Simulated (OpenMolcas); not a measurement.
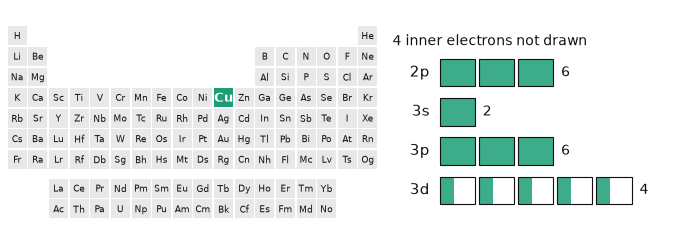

Left, the place of copper in the periodic table; right, the outer shells of the leading configuration of the lowest level: a box for each of the 2l + 1 orbitals, shaded by the share of the shell that is filled, with the electron count at the right.

## Run report: Cu⁷⁺, multiconfigurational calculation

- system: Cu⁷⁺.
- method: state-averaged SS-CASPT2, IPEA shift 0.25, imaginary shift 0.1 hartree, closed shells 3s 3p correlated, active space 4 electrons in the shell 3d, basis ANO-L-VQZP, non-relativistic scalar Hamiltonian, spin-orbit coupling by RASSI with atomic mean-field integrals (OpenMolcas)

**Key numbers**

- outcome: converged; degenerate states are split by up to 295 cm⁻¹
- lowest level: 3d⁴ ⁵D₀
- first excited level: 3d⁴ ⁵D₁, 394 cm⁻¹
- energy of the lowest spin-free term: −1623.40792 hartree
- energy of the lowest spin-orbit level: −1623.41788 hartree
- CASPT2 correlation energy: −0.3947 hartree
- largest spread among components of a term: 295.3 cm⁻¹
- lowest reference weight: 0.968
- hardware: 1 thread of Intel Xeon (Granite Rapids), 128 GiB of memory available, shared host
- wall time: 14 s

**Notes**

The components of ¹I, which symmetry makes degenerate, are split by 295 cm⁻¹ in CASPT2, and those of 3 more by over 50 cm⁻¹. This is an artefact; the levels of such states rest on averages and are uncertain by about as much. The run is of multi-state type; this report uses its single-state energies. Caveats: spin-free states above about 58,000 cm⁻¹ are left out of the spin-orbit step; only configurations of the active space are included.

**Input**
```
&GATEWAY
Coord
1

Cu 0.0 0.0 0.0
Basis=ANO-L-VQZP
Group=XYZ
NoMove
AngMom=0.0 0.0 0.0
AMFI
&SEWARD
&RASSCF
FileOrb=start.orb
Symmetry=1
Spin=5
nActEl=4 0 0
Inactive=3 6
Ras2=5 0
CIRoot=5 5 1
SDav=5
CIMx=300
Iter=120 100
PrWF=0.3
OrbListing=Nothing
MaxOrb=0
Atom
>>> COPY $Project.JobIph JOB001
&RASSCF
FileOrb=start.orb
Symmetry=1
Spin=3
nActEl=4 0 0
Inactive=3 6
Ras2=5 0
CIRoot=45 45 1
SDav=45
CIMx=300
Iter=120 100
PrWF=0.3
OrbListing=Nothing
MaxOrb=0
Atom
>>> COPY $Project.JobIph JOB002
&RASSCF
FileOrb=start.orb
Symmetry=1
Spin=1
nActEl=4 0 0
Inactive=3 6
Ras2=5 0
CIRoot=50 50 1
SDav=50
CIMx=300
Iter=120 100
PrWF=0.3
OrbListing=Nothing
MaxOrb=0
Atom
>>> COPY $Project.JobIph JOB003
&RASSI
NrOfJobIphs=3 5 30 22
1 2 3 4 5
1 2 3 4 5 6 7 8 9 10 11 12 13 14 15 16 17 18 19 20 21 22 23 24 25 26 27
28 29 30
1 2 3 4 5 6 7 8 9 10 11 12 13 14 15 16 17 18 19 20 21 22
IphNames
JOB001
JOB002
JOB003
EJob
SpinOrbit
DIPRint=1.0
SOCoupling=1000.0
Subsets=2
MEES
Property=10
'ANGMOM' 1 'ANGMOM' 2 'ANGMOM' 3 'MLTPL  1' 1 'MLTPL  1' 2 'MLTPL  1' 3
'AMFI' 1 'AMFI' 2 'AMFI' 3 'MLTPL  2' 6
SOProperty=3
'ANGMOM' 1 'ANGMOM' 2 'ANGMOM' 3
>>> COPY JOB001 $Project.JobIph
&CASPT2
Multistate=5 1 2 3 4 5
Frozen=2 3
IPEA=0.25
Imaginary=0.1
MaxIter=60
WThr=0.0 0.3 0.05
PrWF=0.5
NoMix
>>> COPY JOB002 $Project.JobIph
&CASPT2
Multistate=30 1 2 3 4 5 6 7 8 9 10 11 12 13 14 15 16 17 18 19 20 21 22
23 24 25 26 27 28 29 30
Frozen=2 3
IPEA=0.25
Imaginary=0.1
MaxIter=60
WThr=0.0 0.3 0.05
PrWF=0.5
NoMix
>>> COPY JOB003 $Project.JobIph
&CASPT2
Multistate=22 1 2 3 4 5 6 7 8 9 10 11 12 13 14 15 16 17 18 19 20 21 22
Frozen=2 3
IPEA=0.25
Imaginary=0.1
MaxIter=60
WThr=0.0 0.3 0.05
PrWF=0.5
NoMix
```

The file start.orb holds starting orbitals from an earlier step. A driver script formed the levels outside the program, from RASSI's spin-orbit matrix and the CASPT2 energies (for multi-state variants, the effective Hamiltonian), averaged over the components of each term or state. The log and the time are those of the CASPT2 step.

Run as:
```bash
OMP_NUM_THREADS=1 MOLCAS_MEM=2252 MOLCAS_PROJECT=a pymolcas a.inp > a.log  # once for each step of the input, in one work folder
```

**Log (extracts)**
```
--- CASPT2 ---
Orbital specifications:
      -----------------------

      Symmetry species                           1   2
                                                ag  au
      Frozen orbitals                            2   3
      Inactive orbitals                          1   3
      Active orbitals                            5   0
      Secondary orbitals                        37  33
      Deleted orbitals                           0   0
      Number of basis functions                 45  39
Type of calculation                        MS-CASPT2
      Fock operator                              state-specific
      IPEA shift                                 0.25
      Real shift                                 0.00
      Imaginary shift                            0.10
      The input orbitals will be transformed to quasi-canonical
Reference energy:       -1623.0132469198
      E2 (Non-variational):      -0.3946555721
      Shift correction:          -0.0000264230
      E2 (Variational):          -0.3946819951
      Total energy:           -1623.4079289149
      Residual norm:              0.0000001161
      Reference weight:           0.97210
      Contributions to the CASPT2 correlation energy
      Active & Virtual Only:         -0.0435355129
      One Inactive Excited:          -0.2052865228
      Two Inactive Excited:          -0.1458335363
Reference energy:       -1623.0132469198
      E2 (Non-variational):      -0.3946571273
      Shift correction:          -0.0000264247
      E2 (Variational):          -0.3946835520
      Total energy:           -1623.4079304718
      Residual norm:              0.0000001158
      Reference weight:           0.97210
      Contributions to the CASPT2 correlation energy
      Active & Virtual Only:         -0.0435355113
      One Inactive Excited:          -0.2052881406
      Two Inactive Excited:          -0.1458334754
::    CASPT2 Root  1     Total energy:  -1623.40792891
::    CASPT2 Root  2     Total energy:  -1623.40793047
::    CASPT2 Root  3     Total energy:  -1623.40793406
::    CASPT2 Root  4     Total energy:  -1623.40785631
::    CASPT2 Root  5     Total energy:  -1623.40793406
::    MS-CASPT2 Root  1     Total energy:  -1623.40794407
::    MS-CASPT2 Root  2     Total energy:  -1623.40793406
::    MS-CASPT2 Root  3     Total energy:  -1623.40793166
::    MS-CASPT2 Root  4     Total energy:  -1623.40791841
::    MS-CASPT2 Root  5     Total energy:  -1623.40785561
--- CASPT2 ---
Orbital specifications:
      -----------------------

      Symmetry species                           1   2
                                                ag  au
      Frozen orbitals                            2   3
      Inactive orbitals                          1   3
      Active orbitals                            5   0
      Secondary orbitals                        37  33
      Deleted orbitals                           0   0
      Number of basis functions                 45  39
Type of calculation                        MS-CASPT2
      Fock operator                              state-specific
      IPEA shift                                 0.25
      Real shift                                 0.00
      Imaginary shift                            0.10
      The input orbitals will be transformed to quasi-canonical
Reference energy:       -1622.8486866699
      E2 (Non-variational):      -0.4006105919
      Shift correction:          -0.0000258474
      E2 (Variational):          -0.4006364393
      Total energy:           -1623.2493231092
      Residual norm:              0.0000000515
      Reference weight:           0.97209
      Contributions to the CASPT2 correlation energy
      Active & Virtual Only:         -0.0471418738
      One Inactive Excited:          -0.2144702328
      Two Inactive Excited:          -0.1389984854
Reference energy:       -1622.8486866699
      E2 (Non-variational):      -0.4006133640
      Shift correction:          -0.0000258487
      E2 (Variational):          -0.4006392127
      Total energy:           -1623.2493258826
      Residual norm:              0.0000000510
      Reference weight:           0.97209
      Contributions to the CASPT2 correlation energy
      Active & Virtual Only:         -0.0471494751
      One Inactive Excited:          -0.2144818836
      Two Inactive Excited:          -0.1389820053
::    CASPT2 Root  1     Total energy:  -1623.24932311
::    CASPT2 Root  2     Total energy:  -1623.24932588
::    CASPT2 Root  3     Total energy:  -1623.24927292
::    CASPT2 Root  4     Total energy:  -1623.24918533
::    CASPT2 Root  5     Total energy:  -1623.24930147
::    CASPT2 Root  6     Total energy:  -1623.24919663
::    CASPT2 Root  7     Total energy:  -1623.24925081
::    CASPT2 Root  8     Total energy:  -1623.24926559
::    CASPT2 Root  9     Total energy:  -1623.24919327
::    CASPT2 Root 10     Total energy:  -1623.24931252
::    CASPT2 Root 11     Total energy:  -1623.24921715
::    CASPT2 Root 12     Total energy:  -1623.24769183
::    CASPT2 Root 13     Total energy:  -1623.24769012
::    CASPT2 Root 14     Total energy:  -1623.24769219
::    CASPT2 Root 15     Total energy:  -1623.23849432
::    CASPT2 Root 16     Total energy:  -1623.23846636
::    CASPT2 Root 17     Total energy:  -1623.23872981
::    CASPT2 Root 18     Total energy:  -1623.23887876
::    CASPT2 Root 19     Total energy:  -1623.23880981
::    CASPT2 Root 20     Total energy:  -1623.23899213
::    CASPT2 Root 21     Total energy:  -1623.23895550
::    CASPT2 Root 22     Total energy:  -1623.21874565
::    CASPT2 Root 23     Total energy:  -1623.21869834
::    CASPT2 Root 24     Total energy:  -1623.21849089
::    CASPT2 Root 25     Total energy:  -1623.21918602
::    CASPT2 Root 26     Total energy:  -1623.21850011
::    CASPT2 Root 27     Total energy:  -1623.21868871
::    CASPT2 Root 28     Total energy:  -1623.21852559
::    CASPT2 Root 29     Total energy:  -1623.21876632
::    CASPT2 Root 30     Total energy:  -1623.21846335
--- CASPT2 ---
Orbital specifications:
      -----------------------

      Symmetry species                           1   2
                                                ag  au
      Frozen orbitals                            2   3
      Inactive orbitals                          1   3
      Active orbitals                            5   0
      Secondary orbitals                        37  33
      Deleted orbitals                           0   0
      Number of basis functions                 45  39
Type of calculation                        MS-CASPT2
      Fock operator                              state-specific
      IPEA shift                                 0.25
      Real shift                                 0.00
      Imaginary shift                            0.10
      The input orbitals will be transformed to quasi-canonical
Reference energy:       -1622.7666354073
      E2 (Non-variational):      -0.4032703477
      Shift correction:          -0.0000252335
      E2 (Variational):          -0.4032955811
      Total energy:           -1623.1699309884
      Residual norm:              0.0000000370
      Reference weight:           0.97221
      Contributions to the CASPT2 correlation energy
      Active & Virtual Only:         -0.0481911326
      One Inactive Excited:          -0.2203119469
      Two Inactive Excited:          -0.1347672682
Reference energy:       -1622.7666354073
      E2 (Non-variational):      -0.4029938719
      Shift correction:          -0.0000251351
      E2 (Variational):          -0.4030190070
      Total energy:           -1623.1696544143
      Residual norm:              0.0000000349
      Reference weight:           0.97226
      Contributions to the CASPT2 correlation energy
      Active & Virtual Only:         -0.0481084676
      One Inactive Excited:          -0.2202307093
      Two Inactive Excited:          -0.1346546951
::    CASPT2 Root  1     Total energy:  -1623.16993099
::    CASPT2 Root  2     Total energy:  -1623.16965441
::    CASPT2 Root  3     Total energy:  -1623.16910440
::    CASPT2 Root  4     Total energy:  -1623.17039810
::    CASPT2 Root  5     Total energy:  -1623.16976030
::    CASPT2 Root  6     Total energy:  -1623.17021017
::    CASPT2 Root  7     Total energy:  -1623.16980468
::    CASPT2 Root  8     Total energy:  -1623.16927465
::    CASPT2 Root  9     Total energy:  -1623.16924071
::    CASPT2 Root 10     Total energy:  -1623.16905242
::    CASPT2 Root 11     Total energy:  -1623.16971350
::    CASPT2 Root 12     Total energy:  -1623.16954154
::    CASPT2 Root 13     Total energy:  -1623.16922734
::    CASPT2 Root 14     Total energy:  -1623.17437473
::    CASPT2 Root 15     Total energy:  -1623.17483524
::    CASPT2 Root 16     Total energy:  -1623.17463926
::    CASPT2 Root 17     Total energy:  -1623.17472661
::    CASPT2 Root 18     Total energy:  -1623.17492296
::    CASPT2 Root 19     Total energy:  -1623.17491811
::    CASPT2 Root 20     Total energy:  -1623.17438137
::    CASPT2 Root 21     Total energy:  -1623.17397872
::    CASPT2 Root 22     Total energy:  -1623.17459342
::    MS-CASPT2 Root  1     Total energy:  -1623.17676710
::    MS-CASPT2 Root  2     Total energy:  -1623.17600904
::    MS-CASPT2 Root  3     Total energy:  -1623.17592228
::    MS-CASPT2 Root  4     Total energy:  -1623.17560624
::    MS-CASPT2 Root  5     Total energy:  -1623.17501765
::    MS-CASPT2 Root  6     Total energy:  -1623.17485896
::    MS-CASPT2 Root  7     Total energy:  -1623.17475495
::    MS-CASPT2 Root  8     Total energy:  -1623.17450282
```

**Spin-orbit levels, grouped by J and assigned**

```
Configuration  Level  E (cm⁻¹)  LS purity (%)  Landé g
          3d⁴    ⁵D₀         0             99        –
          3d⁴    ⁵D₁       394             99    1.501
          3d⁴    ⁵D₂     1,132            100    1.501
          3d⁴    ⁵D₃     2,134            100    1.501
          3d⁴    ⁵D₄     3,313            100    1.500
          3d⁴    ³P₀    33,830             99        –
          3d⁴    ³P₁    35,640             99    1.501
          3d⁴    ³H₄    35,690             93    0.821
          3d⁴    ³H₅    36,580             96    1.039
          3d⁴    ³H₆    37,500             99    1.166
          3d⁴    ³F₃    38,710             88    1.046
          3d⁴    ³F₂    38,800            100    0.669
          3d⁴    ³F₄    39,140             87    1.215
          3d⁴    ³P₂    39,320             99    1.499
          3d⁴    ³G₃    43,290             89    0.788
          3d⁴    ³G₄    44,120             88    1.061
          3d⁴    ³G₅    44,780             96    1.194
```

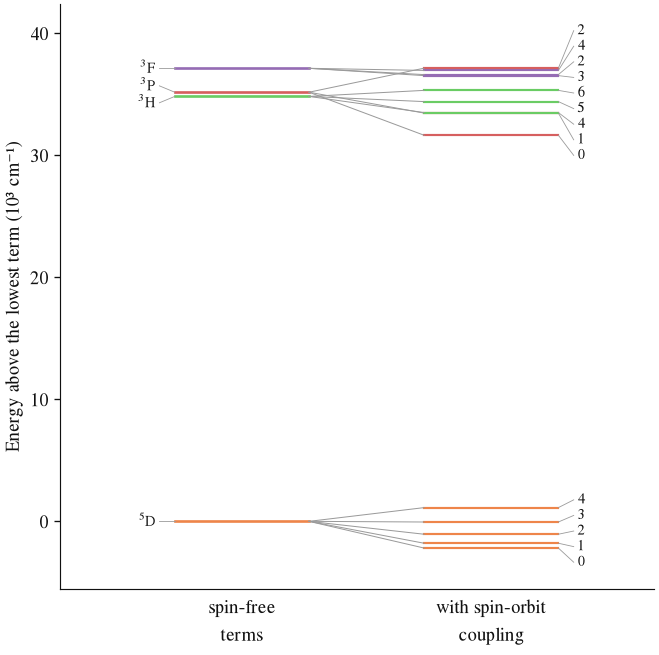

Terms of Cu VIII (Cu⁷⁺) without and with spin-orbit coupling; numbers at the right are J. ⁵D (at 0) splits over 3,310 cm⁻¹ into J = 0, 1, 2, 3, 4 from the bottom up (normal); ³H (at 34,800 cm⁻¹) splits over 1,820 cm⁻¹ into J = 4, 5, 6 from the bottom up (normal); ³P (at 35,200 cm⁻¹) splits over 5,500 cm⁻¹ into J = 0, 1, 2 from the bottom up (normal); ³F (at 37,100 cm⁻¹) splits over 426 cm⁻¹ into J = 3, 2, 4 from the bottom up (irregular). The ground level lies 2,190 cm⁻¹ below the lowest term.

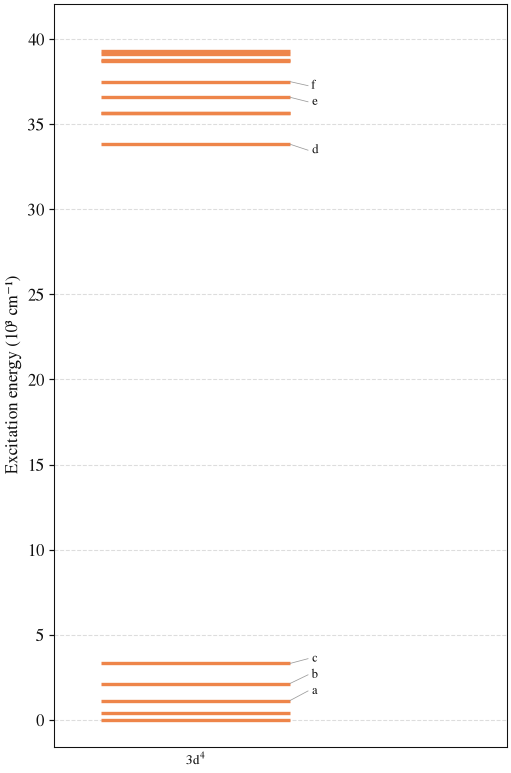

The lowest computed levels of Cu⁷⁺, 6 of them lettered. a: 3d⁴ ⁵D₂ at 1,130 cm⁻¹; b: 3d⁴ ⁵D₃ at 2,130 cm⁻¹; c: 3d⁴ ⁵D₄ at 3,310 cm⁻¹; d: 3d⁴ ³P₀ at 33,800 cm⁻¹; e: 3d⁴ ³H₅ at 36,600 cm⁻¹; f: 3d⁴ ³H₆ at 37,500 cm⁻¹.
